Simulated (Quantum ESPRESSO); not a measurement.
## SiC (Moissanite 3C) under biaxial strain: a fit and a test

Aim: strain and stress coefficients of the optical modes of SiC (Moissanite 3C) under biaxial strain in the (001) plane.

Program: Quantum ESPRESSO 7.5. Level of theory: DFT PBE, scalar-relativistic, plane waves, GBRV ultrasoft pseudopotentials. Results are calculated unless marked as measured.

### 1. The relaxed structure

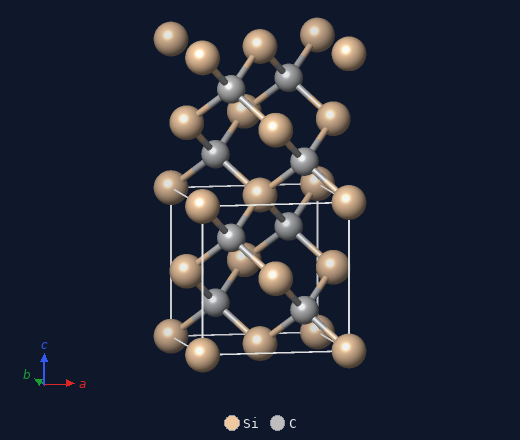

The starting structure, seen slightly off an axis (silicon light orange, carbon light grey). 1×1×2 cells are drawn. This picture shows the conventional cell, with its axes. Bonds to atoms that aren't drawn are left out. Some periodic images of atoms are drawn too.

Structure file:

```
CELL_PARAMETERS angstrom
-2.18915 0.00000 2.18915
0.00000 2.18915 2.18915
-2.18915 2.18915 0.00000
ATOMIC_POSITIONS crystal
Si 0.00000 0.00000 0.00000
C 0.25000 0.25000 0.25000
```

This is the cell after its relaxation at this level of theory, not the database cell from which that began.

### 2. Strained cells

The in-plane lattice vectors are held at a strain ε, as on a substrate; the length along z is set so that σ_zz vanishes; symmetry keeps the atoms on their sites. Modes are taken without the LO-TO term. Cutoff 55 Ry, k mesh 12×12×12.

From the response at ε = -0.03:

The program printed:

```text
[banners, grids, parts of the stress and lines that vanish by symmetry left out]
Program PHONON v.7.5
     Reading xml data from directory:

[...]
Exchange-correlation= PBE
                           (   1   4   3   4   0   0   0)
[...]
kinetic-energy cut-off    =      55.0000  Ry
     charge density cut-off    =     440.0000  Ry
     convergence threshold     =      1.0E-18
[...]
Exchange-correlation= PBE
                           (   1   4   3   4   0   0   0)
[...]
q = (   0.0000000   0.0000000   0.0000000 )
      9 Sym.Ops. (with q -> -q+G )
     G cutoff =  377.6765  (  21133 G-vectors)     FFT grid: ( 40, 40, 40)
     G cutoff =  188.8382  (   7455 G-vectors)  smooth grid: ( 27, 27, 27)
     number of k points=   163
[...]
Mode symmetry, D_2d (-42m) point group:
[...]
Dielectric constant
[...]
End of electric fields calculation
          Dielectric constant in cartesian axis
          (       6.843285066      -0.000000000       0.000000000 )
          (      -0.000000000       6.843285066      -0.000000000 )
          (      -0.000000000      -0.000000000       7.055734502 )
          Effective charges (d Force / dE) in cartesian axis without acoustic sum rule applied (asr)
           atom    1  Si    Mean Z*:        2.74731
      Ex  (        2.71342        0.00000       -0.00000 )
      Ey  (        0.00000        2.71342       -0.00000 )
      Ez  (       -0.00000        0.00000        2.81509 )
           atom    2  C     Mean Z*:       -2.74876
      Ex  (       -2.71503       -0.00000        0.00000 )
      Ey  (       -0.00000       -2.71503       -0.00000 )
      Ez  (        0.00000       -0.00000       -2.81622 )
          Effective charges Sum: Mean:       -0.00145
[...]
Effective charges (d Force / dE) in cartesian axis with asr applied:
           atom    1  Si    Mean Z*:        2.74804
[...]
atom    2  C     Mean Z*:       -2.74804
[...]
Representation #   1 mode #   1
[...]
End of self-consistent calculation
     Convergence has been achieved
     Representation #   2 mode #   2
[...]
End of self-consistent calculation
     Convergence has been achieved
     Representation #   3 modes #   3   4
[...]
End of self-consistent calculation
     Convergence has been achieved
     Representation #   4 modes #   5   6
[...]
End of self-consistent calculation
     Convergence has been achieved
[...]
Dielectric constant in cartesian axis
          (       6.843285066      -0.000000000       0.000000000 )
          (      -0.000000000       6.843285066      -0.000000000 )
          (      -0.000000000      -0.000000000       7.055734502 )
          Effective charges (d Force / dE) in cartesian axis without acoustic sum rule applied (asr)
           atom    1  Si    Mean Z*:        2.74731
      Ex  (        2.71342        0.00000       -0.00000 )
      Ey  (        0.00000        2.71342       -0.00000 )
      Ez  (       -0.00000        0.00000        2.81509 )
           atom    2  C     Mean Z*:       -2.74876
      Ex  (       -2.71503       -0.00000        0.00000 )
      Ey  (       -0.00000       -2.71503       -0.00000 )
      Ez  (        0.00000       -0.00000       -2.81622 )
          Effective charges Sum: Mean:       -0.00145
[...]
Effective charges (d Force / dE) in cartesian axis with asr applied:
           atom    1  Si    Mean Z*:        2.74804
[...]
atom    2  C     Mean Z*:       -2.74804
[...]
q = (    0.000000000   0.000000000   0.000000000 )
[...]
freq (    1) =       0.049382 [THz] =       1.647217 [cm-1]
     freq (    2) =       0.050698 [THz] =       1.691095 [cm-1]
     freq (    3) =       0.050698 [THz] =       1.691095 [cm-1]
     freq (    4) =      24.174541 [THz] =     806.375892 [cm-1]
     freq (    5) =      24.174541 [THz] =     806.375892 [cm-1]
     freq (    6) =      24.537043 [THz] =     818.467643 [cm-1]
[...]
Mode symmetry, D_2d (-42m) point group:
     freq (   1-   1) =          1.6  [cm-1]   --> B_2  X_3  W_2   I+R
     freq (   2-   3) =          1.7  [cm-1]   --> E    X_5  W_3   I+R
     freq (   4-   5) =        806.4  [cm-1]   --> E    X_5  W_3   I+R
     freq (   6-   6) =        818.5  [cm-1]   --> B_2  X_3  W_2   I+R

   JOB DONE.
```

The run at ε = -0.02 is held back.

```csv
ε,ε_zz,"σ_xx (GPa, tension positive)",singlet (cm⁻¹),doublet (cm⁻¹)
-0.03,0.0194,-14.24,818.47,806.38
-0.02,0.0131,-9.18,held back,held back
-0.01,0.0067,-4.45,789.72,786.58
0,0.0000,-0.06,776.15,776.15
0.01,-0.0065,4.08,762.78,764.96
0.02,-0.0134,7.94,749.95,753.47
```

### 3. The fit

Parabolas ω = ω₀ + a ε + b ε² through the other rows:

```csv
mode,ω₀ (cm⁻¹),a (cm⁻¹),b (cm⁻¹)
singlet,776.1,-1349,2131
doublet,776.1,-1082,-2388
```

The biaxial modulus, the linear term of σ_xx, is 428 GPa, so the singlet mode moves by a/M = -3.2 cm⁻¹ a GPa of tensile stress. The ratio −ε_zz/ε near zero is 0.66. For ε = -0.02 the fits predict 803.91 and 796.74 cm⁻¹.

### 4. The run that was held back

The program printed:

```text
[banners, grids, parts of the stress and lines that vanish by symmetry left out]
[banner, memory and clock lines left out]
Program PHONON v.7.5

[...]
Exchange-correlation= PBE
                           (   1   4   3   4   0   0   0)
[...]
kinetic-energy cut-off    =      55.0000  Ry
     charge density cut-off    =     440.0000  Ry
     convergence threshold     =      1.0E-18
[...]
Exchange-correlation= PBE
                           (   1   4   3   4   0   0   0)
[...]
q = (   0.0000000   0.0000000   0.0000000 )
      9 Sym.Ops. (with q -> -q+G )
     G cutoff =  378.9613  (  21515 G-vectors)     FFT grid: ( 40, 40, 40)
     G cutoff =  189.4807  (   7623 G-vectors)  smooth grid: ( 27, 27, 27)
     number of k points=   163
[...]
Mode symmetry, D_2d (-42m) point group:
[...]
Dielectric constant
[...]
End of electric fields calculation
          Dielectric constant in cartesian axis
          (       6.883368898       0.000000000       0.000000000 )
          (      -0.000000000       6.883368898       0.000000000 )
          (       0.000000000       0.000000000       7.025405707 )
          Effective charges (d Force / dE) in cartesian axis without acoustic sum rule applied (asr)
           atom    1  Si    Mean Z*:        2.73200
      Ex  (        2.70884       -0.00000        0.00000 )
      Ey  (       -0.00000        2.70884        0.00000 )
      Ez  (        0.00000       -0.00000        2.77830 )
           atom    2  C     Mean Z*:       -2.73345
      Ex  (       -2.71039       -0.00000        0.00000 )
[...]
Convergence has been achieved
     Representation #   4 modes #   5   6
[...]
End of self-consistent calculation
     Convergence has been achieved
[...]
Dielectric constant in cartesian axis
          (       6.883368898       0.000000000       0.000000000 )
          (      -0.000000000       6.883368898       0.000000000 )
          (       0.000000000       0.000000000       7.025405707 )
          Effective charges (d Force / dE) in cartesian axis without acoustic sum rule applied (asr)
           atom    1  Si    Mean Z*:        2.73200
      Ex  (        2.70884       -0.00000        0.00000 )
      Ey  (       -0.00000        2.70884        0.00000 )
      Ez  (        0.00000       -0.00000        2.77830 )
           atom    2  C     Mean Z*:       -2.73345
      Ex  (       -2.71039       -0.00000        0.00000 )
      Ey  (       -0.00000       -2.71039       -0.00000 )
      Ez  (        0.00000       -0.00000       -2.77956 )
          Effective charges Sum: Mean:       -0.00145
[...]
Effective charges (d Force / dE) in cartesian axis with asr applied:
           atom    1  Si    Mean Z*:        2.73272
[...]
atom    2  C     Mean Z*:       -2.73272
[...]
q = (    0.000000000   0.000000000   0.000000000 )
[...]
freq (    1) =       0.031896 [THz] =       1.063926 [cm-1]
     freq (    2) =       0.031896 [THz] =       1.063926 [cm-1]
     freq (    3) =       0.032140 [THz] =       1.072071 [cm-1]
     freq (    4) =      23.884806 [THz] =     796.711378 [cm-1]
     freq (    5) =      23.884806 [THz] =     796.711378 [cm-1]
     freq (    6) =      24.099256 [THz] =     803.864640 [cm-1]
[...]
Mode symmetry, D_2d (-42m) point group:
     freq (   1-   1) =          1.1  [cm-1]   --> B_2  X_3  W_2   I+R
     freq (   2-   3) =          1.1  [cm-1]   --> E    X_5  W_3   I+R
     freq (   4-   5) =        796.7  [cm-1]   --> E    X_5  W_3   I+R
     freq (   6-   6) =        803.9  [cm-1]   --> B_2  X_3  W_2   I+R
```

It gives 803.86 and 796.71 cm⁻¹.

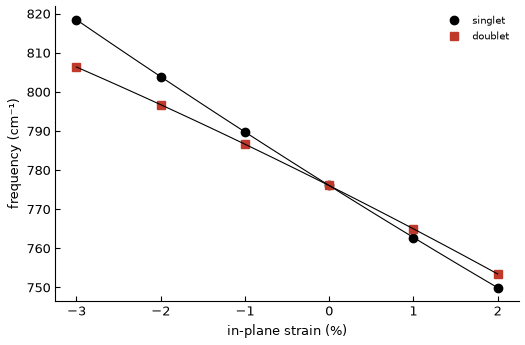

The two modes against in-plane strain, with the fits.

### 5. Summary of results

| Property | Result |
| --- | --- |
| strain coefficient of the singlet mode | -1349 cm⁻¹ |
| strain coefficient of the doublet mode | -1082 cm⁻¹ |
| biaxial modulus | 428 GPa |

One per cent of tensile strain moves the singlet mode of SiC (Moissanite 3C) by -13.5 cm⁻¹ and the doublet mode by -10.8 cm⁻¹; the fits miss the run held back by up to 0.05 cm⁻¹. At 3 % strain the quadratic term is 5 % of the linear one for the singlet mode and 7 % for the doublet mode. Runs of the series that gave no result are left out: biax0.03-ph (refused). In a polar crystal the line seen along z is the LO mode, whose shift differs. These are harmonic values at zero temperature, without the LO-TO term, for a homogeneous, dislocation-free layer.

Wall times in the study that this comes from, which may hold more runs than are used here (PBE, SiC, 2 atoms, k-mesh 12×12×12, cutoff 55 Ry), all on 4 MPI ranks of Arm Neoverse V1, shared host:

| program | run | runs | wall time |
| --- | --- | --- | --- |
| Quantum ESPRESSO's pw.x | SCF | 6 | 5.2 to 9.2 s each |
| Quantum ESPRESSO's ph.x | phonons by linear response | 6 | 42 to 95 s each |

Each time is that of one step. Some steps read the files of earlier runs, which need not all be listed here.

[Host names and launcher messages were left out of these logs when they were recorded.]

[Logs are printed without paths, hosts, clocks, repeated set-up lines and the standing remarks that a program may print on its own settings, such as how far it seeks lower states.]

[Hosts, paths, dates, database ids (printed as entryN), source tags and the programs' standing remarks are cut or masked in the printed files.]
